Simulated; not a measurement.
# Functionals, potentials and the resistivity of Er (P6_3/mmc), part 2 of 4

Each step names its level of theory.

So far. Step 2 (Tight relaxation): The largest force is now zero by symmetry and the largest stress component 0.0016 GPa. Step 3 (Tight relaxation (PBEsol, norm-conserving …): The largest force is now zero by symmetry and the largest stress component 1.2e-4 GPa, small enough for phonons.

## (4) Coupling and resistivity: PBEsol at its own relaxed cell

Level of this step: DFT PBEsol, scalar-relativistic, plane waves, norm-conserving pseudopotentials, 4f of the trivalent lanthanide in the core.

The functional sets the lattice constant, the bands and the force constants.

input.yaml reads:

```yaml
crystal:
  lattice:
    - [3.5118703024, 0.0, 0.0]
    - [-1.7559351512, 3.0413688967, 0.0]
    - [0.0, 0.0, 5.4312591338]
  atoms:
    - { symbol: Er, position: [0.3333333333, 0.6666666667, 0.25] }
    - { symbol: Er, position: [0.6666666667, 0.3333333333, 0.75] }
kpoints:
  mp_grid: { grid: [9, 9, 4] }
hamiltonian:
  xc: pbesol
  pseudopotentials:
    kind: nc
    paw: { Er: "pseudopotentials/pbe/nc/lanthanide_3plus/Er.nc.paw" }
scf:
  occupations: { method: methfessel_paxton, width: 0.2 }
output:
  eigenvalues: true
phonons:
  method: dfpt
  qmesh: [3, 3, 2]
  temperatures: { t_max: 1000, t_step: 50 }
  qpath:
    path:
      - [[0.0, 0.0, 0.0], [0.5, 0.0, 0.0], [0.33333333, 0.33333333, 0.0], [0.0, 0.0, 0.0], [0.0, 0.0, 0.5], [0.5, 0.0, 0.5], [0.33333333, 0.33333333, 0.5], [0.0, 0.0, 0.5]]
      - [[0.5, 0.0, 0.5], [0.5, 0.0, 0.0]]
      - [[0.33333333, 0.33333333, 0.5], [0.33333333, 0.33333333, 0.0]]
    npoints: 10
  electrical_resistivity:
    mesh: [12, 12, 8]
    temperatures: [20.0, 50.0, 80.0, 100.0, 150.0, 200.0, 273.0, 300.0, 400.0, 500.0, 600.0, 800.0]
  superconductivity: { mesh: [12, 12, 8], eliashberg_equations: false }
```

Launch:

```console
dft run input.yaml --threads 4 --pin off --max-ram 10240MiB --backend cpu --events-out ev --progress --plain --runs-dir out
```

Numbers of over 12 decimals in the logs are rounded to 6 here.

Log:

```text
Warning: <dir> the record states the generating functional pbe (its physics header spells it `PBE`), which answers neither for hamiltonian.xc's functional nor for the pbesol family's — results may be inconsistent (PPs are generated against a specific XC)
[...]
Crystal: 2 atoms, lattice volume = 58.011 Å³
Basis set: ecut = 761.918815 eV, 2767 PW (Γ), exchange–correlation on 64×64×100 points (8 copies of the dense FFT grid, shifted against one another)
Bands: 15, of which v1, the nominal top of the filled ones, is band 11 counted from 1 (10 counted from 0)
Symmetry: 24 space group operations
k-points: 36 of 324
[...]
SCF iter   1: F=—  HF=-2451.104469 eV  |F-HF|=—  |Δ(HF+E_count)|=         —  Δρ=1.50e-2  dr2=1.90e-1  ethr=3.10e-3  ⟨swp⟩=4.8  Hψ=2386  notcnv=0
[...]
SCF iter   9: F=-2451.034202 eV  HF=-2451.034202 eV  |F-HF|=0.00e0  |Δ(HF+E_count)|=  9.09e-13  S|Δr|=    0.00e0  Δρ=2.61e-8  dr2=3.13e-13  ethr=1.00e-12  ⟨swp⟩=7.1  Hψ=2841  notcnv=0
SCF 1 converged in 9 iterations: F = -2451.034202 eV  dr2 = 3.13e-13
NSCF: frozen V_eff on 36 k-points
[...]
DFPT response loops at q = (0, 0, 0) (fractional): preconditioner auto → Kerker (q_TF=auto, 2.321 Å⁻¹) (partly filled bands, converged f_vac=0.000); β = 1.00, the filter's whole step (`scf.mixing.beta` (0.50) is not read by the response loops under this deck's `scf.mixing.preconditioner`; to damp them name `kerker` or `kerker_dos`, under which they read `scf.mixing.beta`, and type it under 1.00, their step now; both keys bind the ground state too); Broyden in place of MSR1
[...]
SCF iter   1: F=—  HF=-2451.104469 eV  |F-HF|=—  |Δ(HF+E_count)|=         —  Δρ=1.50e-2  dr2=1.90e-1  ethr=3.10e-3  ⟨swp⟩=4.8  Hψ=2386  notcnv=0
[...]
SCF iter   9: F=-2451.034202 eV  HF=-2451.034202 eV  |F-HF|=4.55e-13  |Δ(HF+E_count)|=  9.09e-13  S|Δr|=    0.00e0  Δρ=2.57e-8  dr2=3.01e-13  ethr=1.00e-12  ⟨swp⟩=2.9  Hψ=1159  notcnv=0
SCF 2 converged in 9 iterations: F = -2451.034202 eV  dr2 = 3.01e-13
[...]
SCF converged after 9 iterations
Stability not checked: this state was not tested for a lower state beside it, because cold or Methfessel-Paxton smearing, or corrected tetrahedra, fill the levels in a way that the test cannot read (fill_not_monotonic; see scf.lower_state_search)
Free energy (F): -2451.034202 eV
[...]
Internal energy: -2451.034682 eV  (E = F + TS)
E sigma→0 (E₀):  -2451.034322 eV
Entropy (-TS):   0.000480 eV (0.240 meV/atom)
Fermi energy:    10.750052 eV
[...]
--- Band table (eV; the first three rows and the last of 36) ---
  k-point 0: bands = [... 7 lower, -13.3192, 5.1322, 8.3840, 12.0509, 12.6789, 12.6789, 13.2187, 13.4706]
  k-point 1: bands = [... 7 lower, -13.4032, 5.6229, 8.0506, 11.6536, 12.4802, 12.4802, 12.7474, 13.0729]
  k-point 2: bands = [... 7 lower, -13.4480, 6.8640, 6.8640, 11.8687, 11.8687, 12.5614, 12.5614, 12.5614]
  k-point 35: bands = [... 7 lower, -13.4559, 10.0838, 10.0838, 10.2782, 10.2782, 11.2934, 11.2934, 13.9714]
--- Phonons (Γ-DFPT): 2 representative perturbations + reference (Σ response iterations 7) ---
  ASR residual: 2.060e-5 → 0.000e0 eV/Å²; symmetrization residual: 2.488e-13 eV/Å²
  ASR residual per site (eV/Å²): 2.06e-5 2.06e-5
  Γ frequencies (cm⁻¹): 0.00 0.00 0.00 74.90 74.90 122.56
--- Phonons (arbitrary-q DFPT): 6 irreducible q on the 3×3×2 mesh ---
  q = [0.0000, 0.0000, 0.0000] (star 1, of the zone-centre solve; hermiticity 4.74e-14, symmetrization 3.02e-14): -0.00 -0.00 -0.00 74.90 74.90 122.56
  q = [0.0000, 0.0000, -0.5000] (star 1, 2 solved perturbations in 111 linear systems a pass and spin channel, the states on 75 of 324 k-point pairs; hermiticity 4.13e-13, symmetrization 3.79e-13, the responses' own estimated error 1.2e-7 eV/Å²): 51.15 51.15 51.15 51.15 85.11 85.11
  q = [0.0000, 0.3333, 0.0000] (star 6, 3 solved perturbations on 135 of 324 k-point pairs; hermiticity 3.87e-9, symmetrization 6.93e-10, the responses' own estimated error 2.2e-7 eV/Å²): 54.32 57.63 87.18 95.11 98.89 118.70
[...]
sum rule: each row above includes the acoustic sum rule's correction from the zone centre's row sums; it moved no ω² by more than (0.18 cm⁻¹)²
  mesh force constants: q→R imaginary residual 0.00e0; ASR residual 2.060e-5 → 0.000e0 eV/Å²; symmetrization residual 7.105e-15 eV/Å²
  interpolated dispersion: 93 rows × 6 modes
  density of states and harmonic sums: on the 21×21×12 q-mesh, interpolated from the force constants of a 3×3×2 supercell (no non-analytic term)
  largest difference from the sums on the solved wave vectors: F 4.71e-2 eV, S 6.14e-5 and C_V 1.43e-5 eV/K
  zero-point energy: 0.030151 eV/cell   skipped modes (ω ≤ 0): 3   left out of the sums: 9.45e-5 of the cell's modes: C_V's classical limit lies that fraction below 3 k_B per atom; for a crystal, a wire or a layer, F and S can be off by more, and a phonons.interpolated_qmesh denser along its periods is the remedy for the sampling
--- Electrical resistivity: potentials and phonons of a 3×3×2 supercell ---
  scattering by harmonic phonons alone, with no dipole-dipole term; scattering by other electrons, impurities, surfaces and spin disorder is left out, and so is spin–orbit coupling
  the resistivity is that of a variational response, whose dependence on the energy is improved iteratively
  at the Fermi level of each mesh (of a tensor a third of its trace):
           mesh   spin    states/(eV spin)  plasma energy (eV)         λ      λ_tr    ħω_log (meV)
        12×12×8                     1.6297              4.3920    0.7210    0.8003           8.480
          6×6×4                     1.6015              4.1730    0.6983    0.8103           8.683
  resistivity on the deck's mesh, µΩ·cm:
     T (K)       trace/3  mesh converged            xx            yy            zz    lowest order   relaxation time
     20.00     4.4185e-1              no     5.1422e-1     5.1422e-1     2.9712e-1       6.9443e-1         4.4822e-1
     50.00      5.6733e0              no      6.5343e0      6.5343e0      3.9513e0        6.1923e0          5.4053e0
     80.00      1.1691e1              no      1.3473e1      1.3473e1      8.1261e0        1.2183e1          1.1083e1
    100.00      1.5482e1              no      1.7848e1      1.7848e1      1.0749e1        1.6028e1          1.4671e1
    150.00      2.4570e1              no      2.8357e1      2.8357e1      1.6996e1        2.5352e1          2.3286e1
    200.00      3.3435e1              no      3.8639e1      3.8639e1      2.3026e1        3.4497e1          3.1703e1
    273.00      4.6268e1              no      5.3582e1      5.3582e1      3.1638e1        4.7770e1          4.3915e1
    300.00      5.1010e1              no      5.9123e1      5.9123e1      3.4784e1        5.2688e1          4.8436e1
    400.00      6.8650e1              no      7.9817e1      7.9817e1      4.6317e1        7.1045e1          6.5284e1
    500.00      8.6461e1              no      1.0083e2      1.0083e2      5.7727e1        8.9717e1          8.2341e1
    600.00      1.0445e2              no      1.2214e2      1.2214e2      6.9084e1        1.0874e2          9.9592e1
    800.00      1.4080e2              no      1.6525e2      1.6525e2      9.1900e1        1.4776e2          1.3445e2
  mean free path at 20 K (of a tensor a third of its trace): 312 nm by what each carries, 237 by the Fermi surface alone
[...]
the resistivity times a path that all electrons share, by the Fermi surface of the deck's mesh alone (a third of the trace): 1.051e-15 Ω·m²
  not converged in the mesh (λ; λ_tr; the resistivity at 20 K by 31.86 %; the resistivity at 50 K by 41.30 %; the resistivity at 80 K by 43.65 %; the resistivity at 100 K by 44.19 %; the resistivity at 150 K by 44.96 %; the resistivity at 200 K by 45.53 %; the resistivity at 273 K by 45.75 %; the resistivity at 300 K by 45.55 %; the resistivity at 400 K by 44.05 %; the resistivity at 500 K by 41.91 %; the resistivity [...]
  vibrations of 18 cells: unjudged by the run; compare a larger repeat
  the changes of the potential over all sites missed a rigid shift's by 0.00 % (the site terms' by 0.00 %)
  at the force constants' own smearing the fine mesh and the k-points of their solves give squared frequencies that differ by 15.0 % of the larger at the most, at (0, 0, 0)
--- Superconductivity: potentials and phonons of a 3×3×2 supercell ---
  pairing by harmonic phonons, in the closed forms alone; spin fluctuations are left out, and so is spin–orbit coupling
           mesh         λ    ħω_log (meV)  μ* declared at (meV)
        12×12×8    0.7210           8.480                9.206
          6×6×4    0.6983           8.683                9.389
  λ by the species' shares of the modes' patterns: Er 0.7210
  transition temperature on the deck's mesh (K), isotropic and anisotropic, restricted to the Fermi surface (FSR) and over the full bandwidth (FBW), and the last with the density of states resolved in a narrower window:
        μ*   McMillan   Allen–Dynes      iso. FSR      iso. FBW    aniso. FSR    aniso. FBW  narrow window
      0.08      4.262         4.429             -             -             -             -              -
      0.10      3.673         3.805             -             -             -             -              -
      0.12      3.117         3.220             -             -             -             -              -
      0.13      2.852         2.942             -             -             -             -              -
      0.14      2.597         2.676             -             -             -             -              -
      0.16      2.118         2.177             -             -             -             -              -
      0.20      1.297         1.329             -             -             -             -              -
  not judged without the Eliashberg equations: between neighbouring meshes, the two finest first, λ moves by 3.15 %
  vibrations of 18 cells: unjudged by the run; compare a larger repeat
[...]
```

It took 2.9 min on 4 threads of Arm Neoverse V1, shared host; peak memory 2.2 GiB.

The column dr2 measures how far the density is from self-consistency, as an energy; F and HF (Harris–Foulkes) agree once it is small.

Numbers from this step:

| Item | Value |
| --- | --- |
| zero point energy | 0.03015 eV/cell |
| share of imaginary modes in the plain interpolation between solved wavevectors | 0 |
| highest frequency, solved or plainly interpolated | 123.1 cm⁻¹ |
| Debye temperature (second moment) | 156 K |
| resistivity at 300 K | 51.01 μΩ cm, mean of the axes |
| coupling constant λ | 0.721 |
| density of states at the Fermi level | 1.63 states/eV a spin and cell |
| log mean phonon energy ħω_log | 8.48 meV |
| transport coupling constant λ_tr | 0.7949, 0.7949, 0.8111 (xx, yy, zz) |
| Drude plasma energy | 3.959, 3.959, 5.149 eV (xx, yy, zz) |
| resistivity times mean free path | 12.35, 12.35, 6.817 × 10⁻¹⁶ Ω m² (xx, yy, zz) |
| second-moment phonon energy ħω₂ | 9.206 meV |
| coupling λ by branch | 0.186, 0.157, 0.126, 0.101, 0.0843, 0.0658 (branches by rank of frequency) |

Solved on the 3×3×2 mesh alone; all other wavevectors are interpolated. The phonon branches at the labelled points (cm⁻¹):

```tsv
point	branch 1	branch 2	branch 3	branch 4	branch 5	branch 6
Γ	0	0	0	75	75	123
M	61	67	100	100	104	113
K	85	85	87	87	98	110
Γ	0	0	0	75	75	123
A	51	51	51	51	85	85
L	65	65	74	74	111	111
H	46	46	97	97	103	103
A	51	51	51	51	85	85
jump to L	65	65	74	74	111	111
M	61	67	100	100	104	113
jump to H	46	46	97	97	103	103
K	85	85	87	87	98	110
```

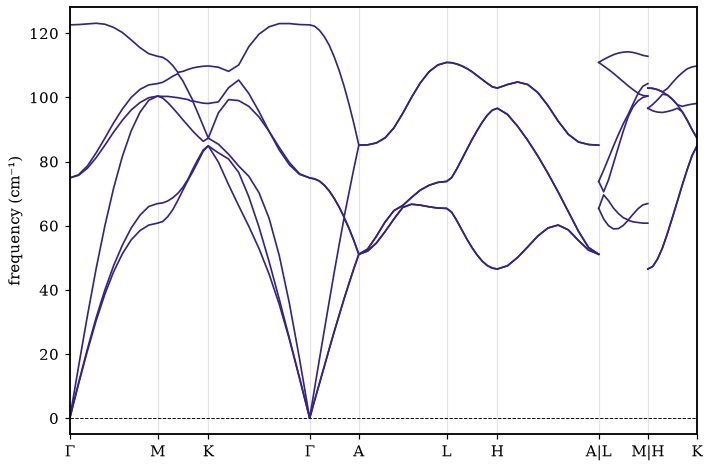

Phonon branches along the path.

The Eliashberg function α²F has structure finer than the step of the table below, so its rows give means over 1 meV, whole bins alone (the curve runs from 0.059 to 14.9 meV). Peaks (meV: height): α²F 6.4: 0.557, 9.7: 0.445, 12.5: 0.637; α²F tr 6.4: 0.661, 9.7: 0.509, 12.5: 0.776.

Table of Eliashberg function α²F by phonon energy; means over each step:

```tsv
phonon energy (meV)	α²F	α²F tr
1	8.9e-5	2.1e-5
2	0.00163	5.3e-4
3	0.00698	0.00330
4	0.0179	0.0119
5	0.0441	0.0325
6	0.283	0.309
7	0.514	0.604
8	0.368	0.423
9	0.348	0.350
10	0.401	0.453
11	0.320	0.355
12	0.348	0.405
13	0.439	0.532
14	0.0938	0.104
```

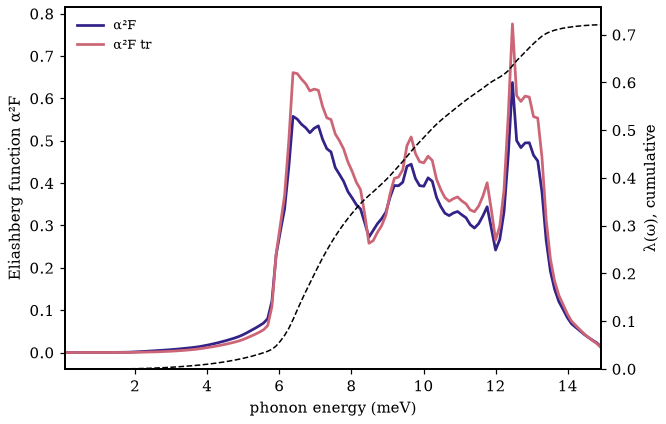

Eliashberg function α²F, plotted against phonon energy. The dashed line is the running λ.

Phonon-limited, linearised Boltzmann equation on a 12x12x8 mesh. Resistivity against temperature; values in μΩ cm:

```tsv
temperature (K)	along x	along z
20	0.514	0.297
50	6.53	3.95
80	13.5	8.13
100	17.9	10.8
150	28.4	17
200	38.6	23.0
273	53.6	31.6
300	59.1	34.8
400	79.8	46.3
500	101	57.7
600	122	69.1
800	165	91.9
```

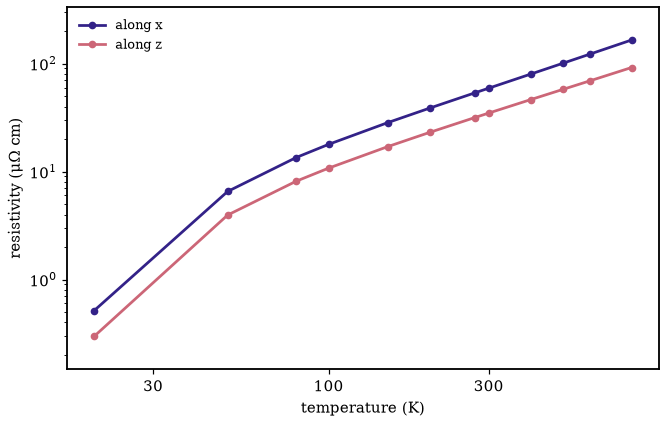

Resistivity, plotted against temperature.

Resistivity, by row:

```tsv
T (K)	ρ_xx (μΩ cm)	ρ_yy	ρ_zz	ρ by Ziman's lowest order, mean	ρ by relaxation times, mean	within 2 % of the coarser mesh
20	0.5142	0.5142	0.2971	0.6944	0.4482	no
50	6.534	6.534	3.951	6.192	5.405	no
80	13.47	13.47	8.126	12.18	11.08	no
100	17.85	17.85	10.75	16.03	14.67	no
150	28.36	28.36	17	25.35	23.29	no
200	38.64	38.64	23.03	34.5	31.7	no
273	53.58	53.58	31.64	47.77	43.92	no
300	59.12	59.12	34.78	52.69	48.44	no
400	79.82	79.82	46.32	71.05	65.28	no
500	100.8	100.8	57.73	89.72	82.34	no
600	122.1	122.1	69.08	108.7	99.59	no
800	165.3	165.3	91.9	147.8	134.5	no
```

Some points of the scattering mesh along the symmetry lines, up to three branches each (those of largest λ), at most 39 rows; the frequencies are those of the scattering step, which can differ from the solved and plainly interpolated ones; single rows converge slowly. Mode couplings:

```tsv
q1	q2	q3	branch	ħω (meV)	λ_q	half width (meV)
0.3333	0	0	1	6.51	0.102	0.0222
0.3333	0	0	3	10.49	0.128	0.0721
0.3333	0	0	5	11.81	0.136	0.0972
0.3333	0.3333	0	1	9.95	0.18	0.091
0.3333	0.3333	0	2	9.95	0.18	0.091
0.3333	0.3333	0	3	10.62	0.125	0.072
0	0	0.125	3	2.98	0.0944	0.00429
0	0	0.125	4	8.3	0.104	0.0368
0	0	0.125	5	8.3	0.104	0.0368
0.0833	0	0.5	1	6.29	0.0702	0.0142
0.0833	0	0.5	3	6.39	0.106	0.0221
0.0833	0	0.5	4	6.39	0.106	0.0221
0.4167	0	0.5	1	8.09	0.211	0.0709
0.4167	0	0.5	2	8.09	0.211	0.0709
0.4167	0	0.5	3	9.05	0.129	0.0539
0.25	0.25	0.5	1	6.2	0.359	0.0707
0.25	0.25	0.5	2	6.2	0.359	0.0707
0.25	0.25	0.5	3	11.08	0.0895	0.0563
0.5	0	0.375	1	7.68	0.208	0.0629
0.5	0	0.375	3	9.1	0.164	0.0693
0.5	0	0.375	5	12.16	0.149	0.113
0.3333	0.3333	0.5	1	5.65	0.521	0.085
0.3333	0.3333	0.5	2	5.65	0.521	0.085
0.3333	0.3333	0.5	3	11.87	0.108	0.0781
0.3333	0.3333	0	1	9.95	0.18	0.091
0.3333	0.3333	0	2	9.95	0.18	0.091
0.3333	0.3333	0	3	10.62	0.125	0.072
```

Largest shares of lambda; single rows converge slowly. Strongest modes:

```tsv
q1	q2	q3	star	branch	ħω (meV)	λ_q	half width (meV)
0.25	0.3333	0.375	24	1	5.934	0.4253	0.07667
0.1667	0.3333	0.375	24	1	6.24	0.3276	0.06531
0.25	0.3333	0.375	24	2	6.63	0.3189	0.07177
0.1667	0.3333	0.25	24	1	6.423	0.2976	0.06285
0.25	0.3333	0.25	24	1	6.736	0.2944	0.06839
0.08333	0.4167	0.375	24	1	6.908	0.2585	0.06315
0.08333	0.4167	0.25	24	1	6.712	0.2484	0.0573
0.1667	0.3333	0.375	24	2	7.305	0.2451	0.06696
```

300 K. Table of cumulative share of the conductivity by mean free path:

```tsv
mean free path (nm)	along x	along z
0.447	0.00227	1.2e-5
0.501	0.00249	1.4e-5
0.562	0.00279	3.0e-5
0.631	0.00279	5.4e-5
0.708	0.00286	2.6e-4
0.794	0.00317	0.00103
0.891	0.00457	0.00371
1	0.015	0.0110
1.12	0.0383	0.0162
1.26	0.0726	0.0324
1.41	0.104	0.0870
1.58	0.160	0.229
1.78	0.239	0.374
2.00	0.329	0.533
2.24	0.461	0.689
2.51	0.549	0.753
2.82	0.736	0.833
3.16	0.848	0.886
3.55	0.935	0.951
```

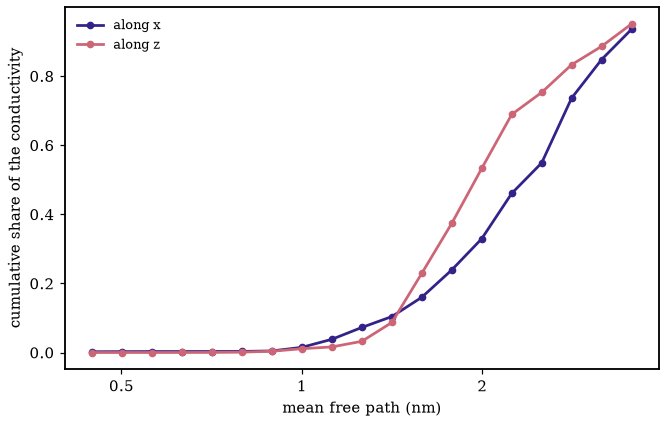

Cumulative share of the conductivity, plotted against mean free path.

Resistivity by mesh:

```tsv
mesh	T (K)	mean rho (μΩ cm)
12x12x8	20	0.4419
12x12x8	300	51.01
12x12x8	800	140.8
6x6x4	20	0.5352
6x6x4	300	67.47
6x6x4	800	176.7
```

Phonopy on the run's constants, 19x19x11 mesh, Gaussian sigma 2.0 cm⁻¹. The modes, Er by wavenumber; read off at these points:

```tsv
wavenumber (cm⁻¹)	modes, Er (1/cm⁻¹/cell)
-10.0	0
0.0	1.5e-4
10.0	7.0e-4
20.0	0.00271
30.0	0.00770
40.0	0.0155
50.0	0.0685
58.3	0.0833
60.0	0.0821
70.0	0.0675
80.0	0.0807
90.0	0.0848
100.0	0.0956
102.6	0.102
110.0	0.0833
120.0	0.0210
130.0	6.7e-6
```

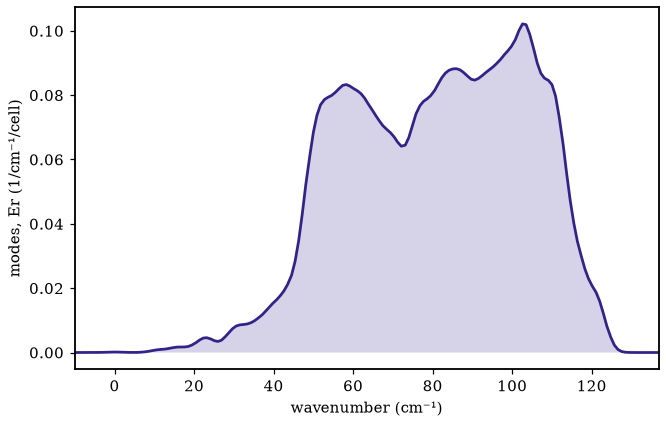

Modes, Er against wavenumber.

Harmonic mean-square displacement, third of the trace. U eq, by row:

```tsv
T (K)	Er1 U_eq (Å²)	Er2 U_eq (Å²)
0	0.00137	0.00137
100	0.00327	0.00327
300	0.00919	0.00919
600	0.01826	0.01826
```

Some states were left unconverged by the eigensolver. By its own test the run is not converged in the mesh. λ = 0.721 and 51.0 μΩ cm at 300 K. The run's own test puts 46 % between its two finest meshes on the component of the resistivity at 300 K that moves most, so it is not converged.

(Continued in part 3 of 4.)

[Logs are printed without paths, hosts, clocks, repeated set-up lines and the standing remarks that a program may print on its own settings, such as how far it seeks lower states.]

[Hosts, paths, dates, database ids (printed as entryN), source tags and the programs' standing remarks are cut or masked in the printed files.]
